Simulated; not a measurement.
# The (001) face of LiPb (slab Li2Pb3): surface electronic structure, part 3 of 3

Wanted: the bands by layer, the work function or ionisation potential, and valence spectra of the (001) face of LiPb (slab Li2Pb3).

DFT, PBEsol, plane-wave PAW, default files, scalar-relativistic (the session's first sound run).

So far, work function, upper face (eV): step 2 (relaxing the atoms) 4.10; step 3 (layer-resolved bands, DOS and potential) 4.02.

### Step 4. With spin–orbit coupling (continued)

Level of this step: DFT, PBEsol, plane-wave PAW, default files, with spin-orbit coupling.

Electronic bands along the path, in eV, zero at the Fermi level; # counts the bands kept:

| point | #5 | #6 | #7 | #8 | #9 | #10 | #11 | #12 |
| --- | --- | --- | --- | --- | --- | --- | --- | --- |
| M | -2.09 | -2.09 | -1.57 | -1.57 | -1.05 | -1.05 | -0.02 | -0.02 |
| Γ | 0.74 | 0.74 | 2.02 | 2.02 | 2.69 | 2.69 | 2.85 | 2.85 |
| X | -2.81 | -2.81 | -1.76 | -1.76 | 0.58 | 0.58 | 2.98 | 2.98 |
| M | -2.09 | -2.09 | -1.57 | -1.57 | -1.05 | -1.05 | -0.02 | -0.02 |

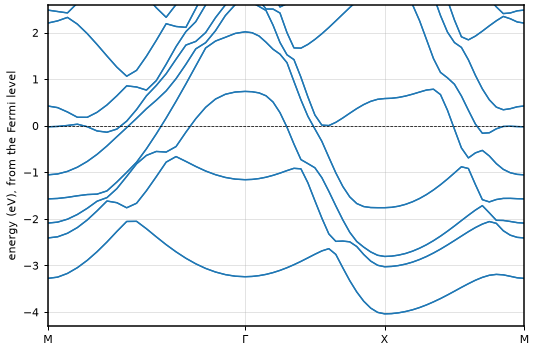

Electronic bands along the path.

The two runs compared:

| quantity | this run | base run | difference |
| --- | --- | --- | --- |
| work function, upper face (eV) | 3.8577 | 4.0194 | -0.162 |
| work function, lower face (eV) | 3.8577 | 4.0194 | -0.162 |

One result that differs is the work function, upper face, 3.86 eV against 4.02 eV.

### Step 5. Spin texture

Spinor states on a small grid round the zone centre. With an inversion centre and no moments every level is a pair of opposite spins, so no net spin is expected.

Contents of input.yaml:

```yaml
crystal:
  lattice:
    - [3.5418427564, 0.0, 0.0]
    - [0.0, 3.5418427564, 0.0]
    - [0.0, 0.0, 21.0836855128]
  atoms:
    - { symbol: Pb, position: [1.0, 1.0, 0.6587419715] }
    - { symbol: Li, position: [0.5, 0.5, 0.5754656831] }
    - { symbol: Pb, position: [1.0, 1.0, 0.5] }
    - { symbol: Li, position: [0.5, 0.5, 0.4245343169] }
    - { symbol: Pb, position: [1.0, 1.0, 0.3412580285] }
kpoints:
  mp_grid: { grid: [10, 10, 1] }
  band_path:
    path:
      - [-0.1409254, -0.1409254, 0.0]
      - [-0.1056941, -0.1409254, 0.0]
      - [-0.0704627, -0.1409254, 0.0]
      - [-0.0352314, -0.1409254, 0.0]
      - [0.0, -0.1409254, 0.0]
      - [0.0352314, -0.1409254, 0.0]
      # [... 73 more points ...]
      - [0.1056941, 0.1409254, 0.0]
      - [0.1409254, 0.1409254, 0.0]
    npoints: 1
scf:
  occupations: { method: fermi_dirac, width: 0.05 }
  n_extra_bands: 16
hamiltonian:
  xc: pbesol
  pseudopotentials: { kind: paw_fr }
output:
  forces: true
  write_potential: true
  volumetric_format: []
  fatbands: true
magnetization:
  noncollinear: true
  spin_orbit: true
```

Command:

```console
> dft run input.yaml --threads 2 --pin off --max-ram 4096MiB --backend cpu --events-out ev --progress --plain --runs-dir out
```

Numbers of over 12 decimals in the logs are rounded to 6 here.

Log:

```text
[...]
Crystal: 5 atoms, lattice volume = 264.487 Å³
Basis set: ecut = 420 eV, 5139 PW (Γ), exchange–correlation on 48×48×288 points (8 copies of the dense FFT grid, shifted against one another)
Bands: 64, of which v1, the nominal top of the filled ones, is band 48 counted from 1 (47 counted from 0)
Symmetry: 16 space group operations + 16 with time reversal
[...]
k-points: 21 of 100
Projection manifold: j_resolved (fully-relativistic pseudo-atomic orbitals)
[...]
SCF iter   1: F=—  HF=-35785.362734 eV  |F-HF|=—  |Δ(HF+E_count)|=         —  Δρ=1.08e-2  dr2=4.03e0  dr2_m=0.00e0 (ungated)  ethr=3.10e-3  |M|=0.00e0 ∫|m|=0.00e0 μB  |m|>n=0.0e0 m-floor=0.0e0 τ_xc=0.0e0  β_m=1.00  ⟨swp⟩=10.0  Hψ=4000  notcnv=0  defer=36
[...]
SCF iter   8: F=-35784.740030 eV  HF=-35784.740030 eV  |F-HF|=4.05e-9  |Δ(HF+E_count)|=   5.82e-8  Δρ=1.74e-6  dr2=1.12e-8  dr2_m=0.00e0 (ungated)  ethr=2.08e-10  |M|=0.00e0 ∫|m|=0.00e0 μB  |m|>n=0.0e0 m-floor=0.0e0 τ_xc=0.0e0  ⟨swp⟩=21.6  Hψ=6390  notcnv=0
SCF 1 converged in 8 iterations: F = -35784.740030 eV  dr2 = 1.12e-8
[...]
SCF converged after 8 iterations
Magnetization: |M| = 0.0000 μB,  M = (+0.0000, +0.0000, +0.0000) μB
Absolute magnetization: 0.0000 μB (∫|m|)
  site 0: m = (+0.0000, +0.0000, +0.0000) μB, |m| = 0.0000 μB  (R = 1.26 Å)
  site 1: m = (+0.0000, +0.0000, +0.0000) μB, |m| = 0.0000 μB  (R = 1.22 Å)
  site 2: m = (+0.0000, +0.0000, +0.0000) μB, |m| = 0.0000 μB  (R = 1.22 Å)
  site 3: m = (+0.0000, +0.0000, +0.0000) μB, |m| = 0.0000 μB  (R = 1.22 Å)
  site 4: m = (+0.0000, +0.0000, +0.0000) μB, |m| = 0.0000 μB  (R = 1.26 Å)
Free energy (F): -35784.740030 eV
[...]
Internal energy: -35784.721462 eV  (E = F + TS)
E sigma→0 (E₀):  -35784.730746 eV
Entropy (-TS):   -0.018567 eV (-3.713 meV/atom)
Fermi energy:    1.823567 eV
[...]
--- Forces (eV/Å), atoms counted from 1 ---
  atom   1  Pb     0.00000000     0.00000000     0.06952822
  atom   2  Li    -0.00000000     0.00000000     0.01667724
  atom   3  Pb     0.00000000     0.00000000     0.00000000
  atom   4  Li     0.00000000     0.00000000    -0.01667724
  atom   5  Pb     0.00000000     0.00000000    -0.06952822
  max |Σ_I F_I| component: 1.14e-28 eV/Å
--- Band table (eV; the first three rows and the last of 21) ---
  k-point 0: bands = [... 44 lower, 2.5591, 2.5591, 3.8385, 3.8385, 4.5113, 4.5113, 4.6705, 4.6705, ... 12 higher]
  k-point 1: bands = [... 44 lower, 2.3329, 2.3329, 3.4651, 3.4651, 3.9826, 3.9826, 4.3279, 4.3279, ... 12 higher]
  k-point 2: bands = [... 44 lower, 1.0952, 1.0952, 2.3774, 2.3774, 2.8636, 2.8636, 3.4883, 3.4883, ... 12 higher]
  k-point 20: bands = [... 44 lower, -0.2679, -0.2679, 0.2527, 0.2527, 0.7686, 0.7686, 1.8010, 1.8010, ... 12 higher]
```

It took 80 s on 2 threads of AMD EPYC 9R45, shared host; peak memory 1.7 GiB; 2.7 min of CPU time.

The spin that the program lists for each member of a degenerate pair is arbitrary, and the pair's sum vanishes, so no texture is drawn.

### Step 6. What came out

| Quantity | Value |
| --- | --- |
| work function | 4.02 eV |

In words: The Fermi level of the (001) face of LiPb (slab Li2Pb3) lies 4.02 eV below the vacuum. These regions are too coarse for a count of the upper face's surface states. At 21.2 eV the valence spectrum has its highest listed peaks within 10.8 eV at 0.8 eV (Pb 6p), 1.9 eV (Pb 6p) and 8.2 eV (Pb 6s). At 1486.7 eV the valence spectrum has its highest listed peaks within 13 eV at 0.8 eV (Pb 6p), 1.9 eV (Pb 6p) and 8.2 eV (Pb 6s), and the deeper Pb 5d line at 16.6 eV is higher still (without the spin–orbit splitting that a measurement shows). The shell named is the one with most of the intensity, cross sections included, not always the one with most states there. With spin-orbit coupling on, the work function moves from 4.02 to 3.86 eV. Semilocal functionals put filled localised shells such as Pb 5d too near the top of the filled states. Small or evenly spaced maxima in the DOS and spectra can be ripples of the k-mesh or the slab's few quantum-well levels. The slab's own atoms span 6.7 Å, so bulk bands appear as a few quantum-well levels, and states of the two faces can mix.

[Logs are printed without paths, hosts, clocks, repeated set-up lines and the standing remarks that a program may print on its own settings, such as how far it seeks lower states.]

[Hosts, paths, dates, database ids (printed as entryN), source tags and the programs' standing remarks are cut or masked in the printed files.]

[Maps of the electrostatic potential energy from the program leave out the sawtooth potential of an applied field or a dipole correction, so their vacuum need not be flat; work functions include it.]
